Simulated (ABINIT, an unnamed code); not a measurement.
## Osmium: vibrational entropy S against temperature, fitted and tested on a withheld row

System: Osmium, 2 Os in the cell, space group P6_3/mmc. Cell as run: a = 2.751, b = 2.751, c = 4.352 Å, angles 90.0, 90.0, 120.0°, 2 atoms.

Method: DFT PBE, scalar-relativistic, plane waves, PseudoDojo norm-conserving pseudopotentials (ABINIT 10.8.3). Settings shared by all rows: cutoff 33 Ha, 12×12×6 k-mesh, nonlocal form Legendre, Gaussian occupations, smearing width 0.01 Ha, 3×3×2 q-mesh, DOS mesh 19×19×10. The base run prints -0.69 GPa, mostly the error of a finite basis; the relaxation, with a smoothed and higher cutoff, had brought the cell to rest. These are harmonic frequencies at zero temperature: anharmonic shifts and linewidths and thermal expansion are left out. Spin-orbit coupling is left out, which can matter for the heavy elements here. Electron-phonon sums were run after this but are left out, since no second program bore their λ out within 30 %; a λ that a log prints is not taken as a result. The q mesh stands for a supercell only 8.3 Å across, so branches between the solved wavevectors are rough. The cutoff lies under the value recommended for these files.

Harmonic thermodynamic functions per atom, summed over the density of states scaled to three modes an atom; melting is ignored.

Computed values, one withheld:

| temperature (K) | vibrational entropy S (J/mol-atom/K) |
| --- | --- |
| 0 | 0.00 |
| 50 | 2.02 |
| 100 | 9.76 |
| 200 | 23.42 |
| 300 | 32.77 |
| 400 | ? |
| 500 | 45.11 |
| 600 | 49.58 |
| 700 | 53.39 |
| 800 | 56.69 |
| 900 | 59.61 |
| 1000 | 62.22 |

Q: Choose a law, fit it, and give the withheld vibrational entropy S (temperature = 400 K).

**Law.** At high temperature the harmonic entropy is S = 3R [ln(T/θ₀) + 1] + b/T², with kθ₀ the geometric mean of ħω, so S − 3R ln T is a straight line in 1/T² (3R = 24.943 J/(mol K), T in K). Only rows from 300 K up are used. In symbols, S − 3R ln T = c0 + c1 (10⁴/T²), with vibrational entropy S in J/mol-atom/K.

**Fit.** Least squares on 7 rows: the means are 0.0338953 for 10⁴/T² and -109.942 for S − 3R ln T; the sums about the means are Sxx = 0.00758787 and Sxy = 0.043405. So c1 = Sxy/Sxx = 5.7203 and c0 = -109.942 − c1 × 0.0338953 = -110.136.

| temperature (K) | 10⁴/T² | S − 3R ln T | computed | fit | computed − fit |
| --- | --- | --- | --- | --- | --- |
| 300 | 0.11111 | -109.5017 | 32.77 | 32.771 | -0.001 |
| 500 | 0.04 | -109.9035 | 45.11 | 45.106 | 0.004 |
| 600 | 0.027778 | -109.9812 | 49.58 | 49.584 | -0.004 |
| 700 | 0.020408 | -110.0162 | 53.39 | 53.387 | 0.003 |
| 800 | 0.015625 | -110.0469 | 56.69 | 56.690 | 0.000 |
| 900 | 0.012346 | -110.0649 | 59.61 | 59.609 | 0.001 |
| 1000 | 0.01 | -110.0829 | 62.22 | 62.224 | -0.004 |

The intercept is 3R (1 − ln θ₀), so θ₀ = exp(1 − c0/3R) = 225 K, or 156 cm⁻¹.

**Prediction.** At temperature = 400 K, 10⁴/T² = 0.0625, the fit gives S − 3R ln T = -109.7785, so the law predicts 39.669 J/mol-atom/K. The computed value is 39.67 J/mol-atom/K, within one unit of its last digit of the prediction. The row lies between fitted rows, so this is an interpolation.

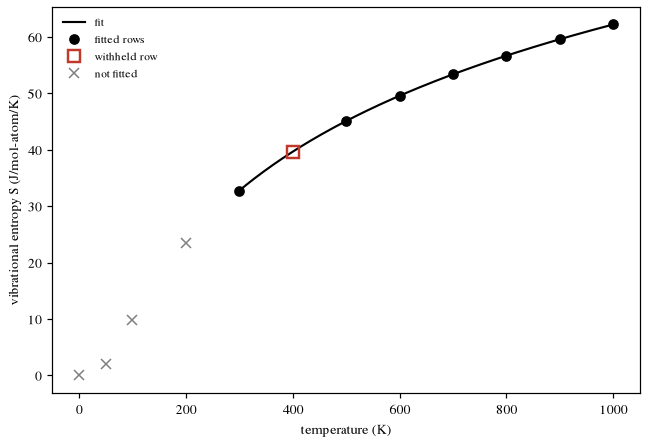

The rows, the fitted law and the withheld row.

Wall times in the study that this comes from, which may hold more runs than are used here (ABINIT, PBE, Os, 2 atoms, k-mesh 12×12×6, cutoff 33 Ha), on shared hosts:

| run | q-mesh | hardware | wall time |
| --- | --- | --- | --- |
| single point | – | 16 MPI ranks of Arm Neoverse V2 | 8.7 s |
| phonons by linear response | 3×3×2 | 16 MPI ranks of Arm Neoverse V2 | 14 min |
| phonon density of states | 3×3×2 | 1 thread of Arm Neoverse V2 | 0.61 s |

Each time is that of one step. Some steps read the files of earlier runs, which need not all be listed here.

[Hosts, paths, dates, database ids (printed as entryN), source tags and the programs' standing remarks are cut or masked in the printed files.]
